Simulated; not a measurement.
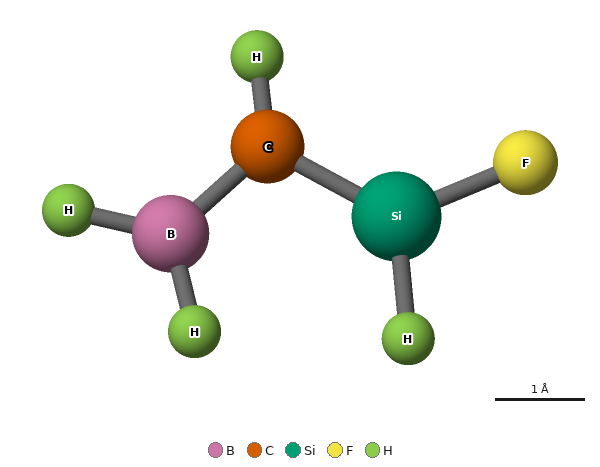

Fig. 1: The structure as given in the input (ball-and-stick view, seen at a tilt). Bond lengths as drawn: B–C 1.50 Å, B–H 1.20 to 1.21 Å, C–H 1.08 Å, C–Si 1.70 Å, F–Si 1.59 Å and H–Si 1.47 Å.

## Single-point calculation of CH4BFSi

The run: single-point calculation of CH4BFSi. Method and program: RHF-CCSD(T), frozen core/def2-TZVPP.

The geometry comes from this level: PBE0-D4/def2-TZVP.

The input:
```yaml
crystal:
  periodic: [false, false, false]
  atoms:
    - {symbol: B, position_ang: [-1.254597, 0.443782, -0.039042]}
    - {symbol: C, position_ang: [0.185961, 0.708954, -0.356168]}
    - {symbol: Si, position_ang: [1.059125, -0.655846, 0.164333]}
    - {symbol: F, position_ang: [2.626155, -0.877580, 0.057762]}
    - {symbol: H, position_ang: [-2.124451, 1.228362, -0.288894]}
    - {symbol: H, position_ang: [-1.568537, -0.594472, 0.488107]}
    - {symbol: H, position_ang: [0.587889, 1.597360, -0.825101]}
    - {symbol: H, position_ang: [0.488457, -1.850560, 0.799001]}
basis:
  gaussian: {orbitals: def2-TZVPP}
correlation: {method: ccsd_t}
```

Hardware: 2 threads of Intel Xeon @ 2.50GHz, 11 GiB of memory available, shared host.

Launched with:
```bash
dft run in.yaml --threads 2 --pin off --events-out ev --progress --plain --max-ram 4352MiB
```

Log:
```
Functional definition: HF
  name "HF"
  cite "Fock, Z. Phys. 61, 126 (1930) doi:10.1007/BF01340294"
  parent pbe
  exchange = exact_x
  correlation = 0
1134 factors; integrals over basis functions are off by at most 1.0e-3 eV
mean field evaluation 1: about -12331.8967 eV, gradient 4.0e1 eV
mean field evaluation 2: about -12332.0642 eV, gradient 4.0e1 eV
mean field evaluation 4: about -12335.9162 eV, gradient 3.3e0 eV
mean field evaluation 8: about -12335.9838 eV, gradient 2.8e-1 eV
mean field evaluation 16: about -12335.9847 eV, gradient 1.5e-6 eV
mean field -12335.98466789 eV, -453.3390749143 hartree, gradient 1.5e-6 eV, S^2 0.000000; 0 other end points of the search recorded, 0 dependent functions left out
8 core orbitals not correlated: weight in the atoms' cores, before any rotation towards them, 1.000 or more for the frozen orbitals, at most 0.000 for the correlated occupied ones
reference -12335.98466789 eV, -453.3390749143 hartree; 11, 11 occupied and 172, 172 virtual orbitals, 1134 factors
second order -17.17788040 eV of doubles, -0.00000000 eV of singles
cycle   1  -17.47874331 eV  change   -3.0e-1 eV  update   9.5e-2
cycle   2  -17.90322686 eV  change   -4.2e-1 eV  update   2.9e-2
cycle   3  -18.00469565 eV  change   -1.0e-1 eV  update   1.5e-2
cycle   4  -17.99639636 eV  change    8.3e-3 eV  update   3.7e-3
cycle   5  -17.99370683 eV  change    2.7e-3 eV  update   1.6e-3
cycle   6  -17.99423523 eV  change   -5.3e-4 eV  update   4.8e-4
cycle   7  -17.99409603 eV  change    1.4e-4 eV  update   1.9e-4
cycle   8  -17.99400963 eV  change    8.6e-5 eV  update   6.9e-5
cycle   9  -17.99402788 eV  change   -1.8e-5 eV  update   3.4e-5
cycle  10  -17.99403195 eV  change   -4.1e-6 eV  update   1.4e-5
```

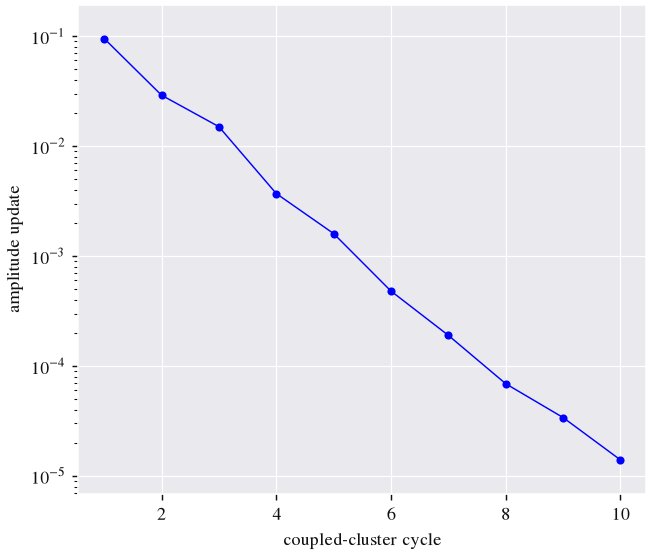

Fig. 2: Convergence of the coupled-cluster equations: amplitude update against the coupled-cluster cycle. The residual falls at every step.

```
perturbative correction -0.69574425 eV, -0.0255681294 hartree
Total energy: -12354.67444408 eV, -454.0259115210 hartree
```

Summary:

| quantity | value |
| --- | --- |
| outcome | converged |
| total energy | −12354.6744 eV |
| mean-field energy | −12335.9847 eV |
| CCSD correlation | −17.9940 eV |
| (T) correction | −0.6957 eV |
| T1 diagnostic | 0.013 |
| SCF solution under orbital rotations | stable |
| wall time | 70 s (CPU time 2.3 min) |
| peak memory | 2.1 GiB |
